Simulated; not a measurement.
Single-point calculation, with input and output: K₂Ge

The run: single-point calculation of K₂Ge (3 atoms in the cell). Method and program: DFT, RPBE, plane waves, PAW, no spin polarisation.

The structure was made by a generator, so it may or may not be a known phase.

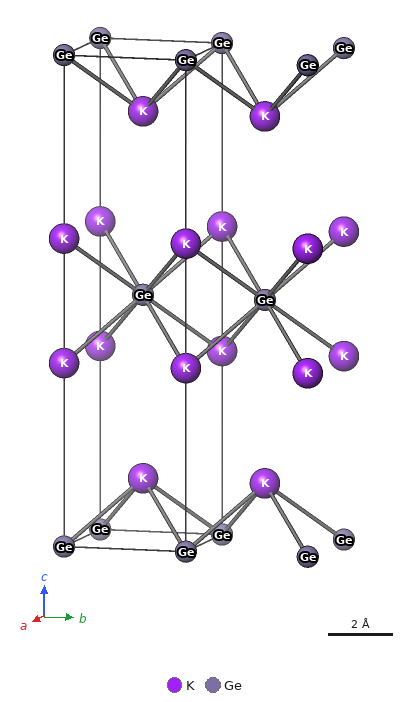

The structure (ball-and-stick view of the cell 2 times as large as that of the calculation, set on its symmetry axes, repeated 1 × 2 × 1, seen slightly off an axis).

The input
```yaml
crystal:
  lattice:
    - [-2.0146917387, 2.0146917387, 7.8684270519]
    - [2.0146917387, -2.0146917387, 7.8684270519]
    - [2.0146917387, 2.0146917387, -7.8684270519]
  atoms:
    - { symbol: K, position: [0.6266832361, 0.6266832361, 0.0] }
    - { symbol: K, position: [0.3733167639, 0.3733167639, 0.0] }
    - { symbol: Ge, position: [0.0, 0.0, 0.0] }
kpoints:
  mp_grid: { grid: [16, 16, 16] }
hamiltonian:
  xc: rpbe
scf:
  occupations: { method: gaussian, width: 0.1 }
output:
  forces: true
  eigenvalues: true
  stress: true
```

Launch command:
```bash
dft run input.yaml --threads 1 --pin off --max-ram 2560MiB --backend cpu --events-out ev --progress --plain --runs-dir out
```

The program's output
```
basis.fft_grid_basis auto: the FFT boxes are laid along the combinations [[1, 0, 1], [0, 1, 1], [0, 0, 1]] of the cell's own vectors, 4.029, 4.029 and 8.368 Å long. The dense box has 27×27×60 points. Along the cell's own vectors, as sized, it would have 60×60×60, 4.94 times as many. Of the 16 symmetry operations that the crystal satisfies within crystal.symmetry.tolerance (time reversal apart; of a slab, those that keep its plane) the dense box along the cell's own vectors carries 16, and the one as laid loses 12 of those. basis.fft_grid_basis: typed keeps the cell's own vectors: state it where this run's energies or levels are differenced outside the engine with another run's, or held beside a run that keeps those vectors.
Engine: dft, aarch64-unknown-linux-gnu
Pseudopotentials: kind: paw
Pseudopotential: K, paw, valence charge 9, recommended cutoff 420 eV (normal), K.paw
Pseudopotential: Ge, paw, valence charge 14, recommended cutoff 420 eV (normal), Ge.paw
Functional definition: RPBE
  parameter kappa = 0.804
  parameter beta = 0.06672455060314922
  exchange = rpbe_x(kappa = kappa, mu = beta*pi^2/3)
  correlation = pbe_c(beta = beta)
Crystal: 3 atoms, lattice volume = 127.751 Å³
Basis set: ecut = 420 eV, 2487 PW (Γ), FFT grids on a1+a3, a2+a3, a3, exchange–correlation on 54×54×120 points (8 copies of the dense FFT grid, shifted against one another)
Bands: 20, of which v1, the nominal top of the filled ones, is band 16 counted from 1 (15 counted from 0)
Symmetry: 16 space group operations
Space group: I4/mmm (ITA 139), of the structure as read, at distance tolerance 5.0e-5 Å
k-points: 349 of 4096
Non-local potential: K, projectors of the file, l = 0: 3, l = 1: 2, l = 2: 2
Non-local potential: Ge, projectors of the file, l = 0: 2, l = 1: 2, l = 2: 3, l = 3: 1
PAW form: soft (Blöchl's): semilocal exchange-correlation on the pseudo side does not see the compensation charge
PAW frozen core: K, regenerated for the run's functional, and the local potential with it (the file was generated under x = pbe(κ = 0.804, μ = 0.2195149727645171), c = pbe(β = 0.06672455060314922))
PAW frozen core: Ge, regenerated for the run's functional, and the local potential with it (the file was generated under x = pbe(κ = 0.804, μ = 0.2195149727645171), c = pbe(β = 0.06672455060314922))
PAW one-centre angular grid: K, 110 points (default); XC on 64 Gauss nodes
PAW one-centre angular grid: Ge, 590 points (default); XC on 64 Gauss nodes
Initial density: superposition of atomic densities (neutral atoms: chi_scale 0, normalization atom), corrected by the library's trained network
Initial wavefunctions: pseudopotential atomic-orbital guess
Functional: x = rpbe, c = pbe(β = 0.06672455060314922)
SCF iter   1: F=—  HF=-7384.265139 eV  |F-HF|=—  |Δ(HF+E_count)|=         —  Δρ=3.72e-3  dr2=3.11e-2  ethr=1.77e-3  ⟨swp⟩=6.4  Hψ=34634  notcnv=0
preconditioner: auto → LDOS  [metal: Δε(μ)=0.017 eV  Ē_g=5.035 eV  σ=0.100 eV  W_gap=0.09  n_scr=20 (ndim 8)  ℏωp=8.0 eV  f_vac=0.076  D(μ)=3.11/eV (n_scr^D=20)  β→1.0]
SCF iter   2: F=—  HF=-7384.258011 eV  |F-HF|=—  |Δ(HF+E_count)|=   7.13e-3  Δρ=1.40e-3  dr2=3.62e-3  ethr=9.71e-5  ⟨swp⟩=2.0  Hψ=14673  notcnv=0
SCF iter   3: F=—  HF=-7384.258464 eV  |F-HF|=—  |Δ(HF+E_count)|=   4.53e-4  Δρ=1.11e-3  dr2=2.57e-3  ethr=1.13e-5  ⟨swp⟩=2.0  Hψ=11876  notcnv=0
SCF iter   4: F=—  HF=-7384.257576 eV  |F-HF|=—  |Δ(HF+E_count)|=   8.88e-4  Δρ=3.25e-4  dr2=1.91e-4  ethr=8.02e-6  ⟨swp⟩=2.0  Hψ=11847  notcnv=0
SCF iter   5: F=—  HF=-7384.257650 eV  |F-HF|=—  |Δ(HF+E_count)|=   7.37e-5  Δρ=1.30e-4  dr2=4.42e-5  ethr=5.96e-7  ⟨swp⟩=2.0  Hψ=11877  notcnv=0
SCF iter   6: F=—  HF=-7384.257702 eV  |F-HF|=—  |Δ(HF+E_count)|=   5.26e-5  Δρ=7.04e-5  dr2=9.89e-6  ethr=1.38e-7  ⟨swp⟩=2.0  Hψ=11889  notcnv=0
SCF iter   7: F=—  HF=-7384.257706 eV  |F-HF|=—  |Δ(HF+E_count)|=   3.91e-6  Δρ=2.33e-5  dr2=1.13e-6  ethr=3.09e-8  ⟨swp⟩=2.0  Hψ=11881  notcnv=0
SCF iter   8: F=-7384.257707 eV  HF=-7384.257707 eV  |F-HF|=3.65e-8  |Δ(HF+E_count)|=   1.03e-6  Δρ=4.79e-6  dr2=5.94e-8  ethr=3.13e-10  ⟨swp⟩=3.7  Hψ=33249  notcnv=0
SCF 1 converged in 8 iterations: F = -7384.257707 eV  dr2 = 5.94e-8
  greatest PAW one-centre occupation: 0.998 electrons in one spin orbital (limit 2), on the Ge atom at site 2 (counted from 0), in its partial waves of l = 2
```

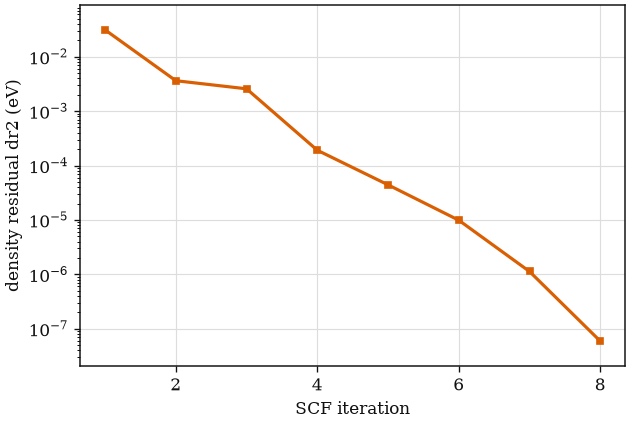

Convergence of the self-consistent field: density residual dr2 against the SCF iteration. The residual falls at every step.

```
SCF converged after 8 iterations
Free energy (F): -7384.257707 eV
Harris-Foulkes:  -7384.257707 eV  (|F-HF|=3.65e-8)
Internal energy: -7384.240686 eV  (E = F + TS)
E sigma→0 (E₀):  -7384.249196 eV
Entropy (-TS):   -0.017022 eV (-5.674 meV/atom)
Fermi energy:    3.651445 eV
--- Per-component energies (eV) ---
  E_band       = -439.191739
  E_kinetic    = 616.452302
  E_local      = -4541.969439  (includes V_loc(G=0)·N_el)
  E_nonlocal   = 438.735799
  E_hartree    = 1900.737826
  E_xc         = -345.203093
  E_vxc        = -391.642707  (∫ρ·V_xc dr)
  E_paw        = -3592.839694  (= ΣΔE_a)
  E_vpaw       = -362.247892  (= ΣTr[D̂ρ^β])
  E_aug_tail   = 0.000300  (compensation charges beyond the density's cutoff)
  E_ewald      = -1859.874170
  E_core_change = -0.280517  (= ΣΔE_core)
  E_smearing   = -0.017022  (= −TS)
  E_closure    = -0.000000  (closes the sum)
  Σ components = -7384.257707   (vs F -7384.257707, Δ=0.00e0)
--- Forces (eV/Å), atoms counted from 1 ---
  atom   1  K      0.00000000    -0.00000000     0.07495392
  atom   2  K      0.00000000    -0.00000000    -0.07495392
  atom   3  Ge     0.00000000     0.00000000     0.00000000
  max |Σ_I F_I| component: 1.39e-17 eV/Å
--- Stress (GPa, compression-positive) ---
        0.827139       0.000000       0.000000
        0.000000       0.827139       0.000000
       -0.000000      -0.000000       0.683668
  P = ⅓ Tr σ = 0.7793 GPa (7.793 kbar)
--- Band table (eV; the first three rows and the last of 349) ---
  k-point 0: bands = ["-27.4588", "-27.4512", "-20.3983", "-20.3963", "-20.3172", "-20.3172", "-20.2867", "-11.0357", "-10.8938", "-10.8312", "-10.8312", "-10.8268", "-10.8268", "-3.9637", "2.4581", "3.0555", "5.3773", "5.3773", "7.4387", "7.6228"]
  k-point 1: bands = ["-27.4580", "-27.4504", "-20.3984", "-20.3960", "-20.3172", "-20.3172", "-20.2866", "-11.0324", "-10.8933", "-10.8388", "-10.8366", "-10.8325", "-10.8321", "-3.9247", "2.5274", "3.1014", "5.1360", "5.1916", "7.7050", "7.7548"]
  k-point 2: bands = ["-27.4557", "-27.4484", "-20.3987", "-20.3953", "-20.3174", "-20.3173", "-20.2863", "-11.0231", "-10.8921", "-10.8596", "-10.8519", "-10.8483", "-10.8474", "-3.8136", "2.7225", "3.2318", "4.6406", "4.7832", "7.6763", "8.0393"]
  k-point 348: bands = ["-27.4568", "-27.4531", "-20.3983", "-20.3963", "-20.3172", "-20.3172", "-20.2867", "-10.9991", "-10.9321", "-10.8372", "-10.8372", "-10.8208", "-10.8208", "-3.9499", "1.8325", "4.6382", "5.3763", "5.3763", "5.7229", "7.1753"]
```

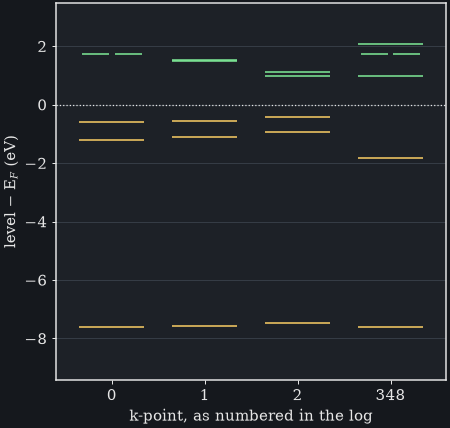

Kohn–Sham levels near the Fermi level (dotted) at the few k-points that the log prints; levels within 0.02 eV of each other stand side by side. The system is metallic on the full mesh.

Summary

```tsv
quantity	value
outcome	converged
space group (tolerance 0.01 Å)	I4/mmm (139)
electrons treated	32
free energy	−7384.2577 eV
Fermi energy	3.651 eV
gap on the k-point mesh	none (metallic)
pressure	0.78 GPa
largest force (length of the vector)	0.075 eV/Å
hardware	1 thread of Arm Neoverse V1, 24 GiB of memory available, shared host
wall time	51 s
peak memory	0.85 GiB
```

Remarks

Settings chosen away from the usual ones: hamiltonian.xc set to rpbe (from pbe); basis.ecutwfc removed.
